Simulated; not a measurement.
Single-point calculation, with input and output: C$_{2}$H$_{8}$Mg$_{2}$

System: C$_{2}$H$_{8}$Mg$_{2}$.
Method: RKS wB97X-V/def2-TZVP.

The geometry comes from this level: B3LYP-D4/def2-SVP.

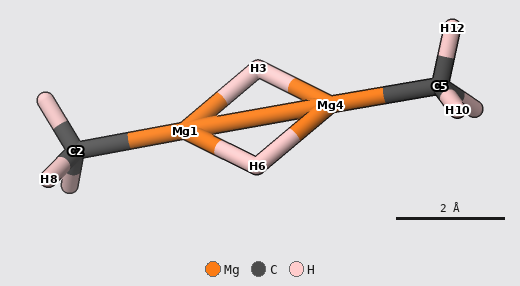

*The structure (stick view, seen at a tilt; atoms are numbered from 1 in the order of the input). Sticks mark near contacts.*

Bond lengths as drawn: C–H 1.10 to 1.11 Å, C–Mg 2.09 Å, H–Mg 1.88 Å and Mg–Mg 2.80 Å.

Input file
```yaml
crystal:
  periodic: [false, false, false]
  atoms:
    - {symbol: Mg, position_ang: [-0.174973, -1.357306, -0.299683]}
    - {symbol: C, position_ang: [-0.485977, -3.383102, -0.720055]}
    - {symbol: H, position_ang: [0.374449, -0.299982, 1.158837]}
    - {symbol: Mg, position_ang: [0.211430, 1.356765, 0.277884]}
    - {symbol: C, position_ang: [0.477849, 3.383760, 0.722411]}
    - {symbol: H, position_ang: [-0.329800, 0.298846, -1.183292]}
    - {symbol: H, position_ang: [0.281485, -4.025632, -0.253435]}
    - {symbol: H, position_ang: [-0.471444, -3.590621, -1.804335]}
    - {symbol: H, position_ang: [-1.463938, -3.730807, -0.340610]}
    - {symbol: H, position_ang: [0.529176, 4.007026, -0.187383]}
    - {symbol: H, position_ang: [-0.353401, 3.777545, 1.334921]}
    - {symbol: H, position_ang: [1.405145, 3.563518, 1.294740]}
basis:
  gaussian: {orbitals: def2-TZVP, initial_orbitals: start.molden}
hamiltonian: {xc: {name: wB97X-V}}
scf: {omitted_lower_state_checks: [starts]}
output: {orbitals: {seedname: orbitals}}
```

Hardware: 4 threads of Arm Neoverse V2, 23 GiB of memory available, shared host.

Command:
```bash
dft run in.yaml --threads 4 --pin off --events-out ev --progress --plain --max-ram 3916MiB
```

The program's output
```
Functional definition: wB97X-V
  name "wB97X-V"
  cite "Mardirossian & Head-Gordon, Phys. Chem. Chem. Phys. 16, 9904 (2014) doi:10.1039/C3CP54374A"
  cite "Becke, J. Chem. Phys. 107, 8554 (1997) doi:10.1063/1.475007"
  cite "Vydrov & Van Voorhis, J. Chem. Phys. 133, 244103 (2010) doi:10.1063/1.3521275"
  parameter omega = 0.3/bohr
  parameter cx = 0.167
  parameter cx1 = 0.603
  parameter cx2 = 1.194
  parameter css0 = 0.556
  parameter css1 = -0.257
  parameter cos0 = 1.219
  parameter cos1 = -1.850
  parameter b = 6.0
  parameter c = 0.01
  exchange = spin_sum(e_x_unif_sr(omega)*poly(b97_u_x, 1 - cx, cx1, cx2)) + cx*exact_x_sr(omega) + exact_x_lr(omega)
  correlation = spin_sum(e_c_pw_same_spin*poly(b97_u_same, css0, css1))
      + integral(e_c_pw_opposite_spin*poly(b97_u_opposite, cos0, cos1)) + vv10(b, c)
these checks for a lower state are left out or cut short: starts
1288 factors; their error is unknown
396 factors; integrals over basis functions are off by at most 2.4e-5 eV
mean field evaluation 1: about -13091.3965 eV, gradient 5.9e0 eV
mean field evaluation 2: about -13091.4409 eV, gradient 6.5e-2 eV
mean field evaluation 4: about -13091.4645 eV, gradient 1.8e-4 eV
mean field -13091.46454691 eV, -481.1024483856 hartree, gradient 9.6e-6 eV, S^2 0.000000; 0 other end points of the search recorded, 0 dependent functions left out
reference -13091.46454387 eV, -481.1024482738 hartree; 22, 22 occupied and 152, 152 virtual orbitals, 1288 factors
Total energy: -13091.46454387 eV, -481.1024482738 hartree
Checks for a lower state left out: starts
```

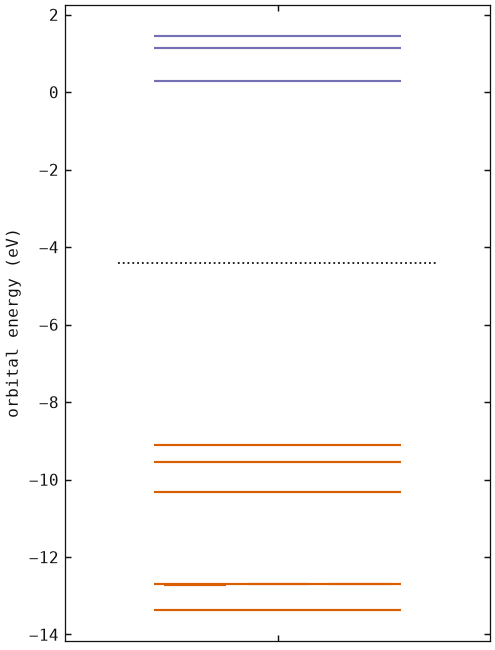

*Orbital energies near the frontier; the dotted line parts filled from empty levels, and levels within 0.02 eV of each other stand side by side.*

Highest filled −9.11 eV, lowest empty 0.29 eV, 9.40 eV apart.

Summary

| quantity | value |
| --- | --- |
| outcome | converged |
| total energy | −13091.4645 eV |
| SCF solution under orbital rotations | stable |
| HOMO | −9.11 eV |
| LUMO | 0.29 eV |
| wall time | 6 s (CPU time 21 s) |
| peak memory | 0.47 GiB |
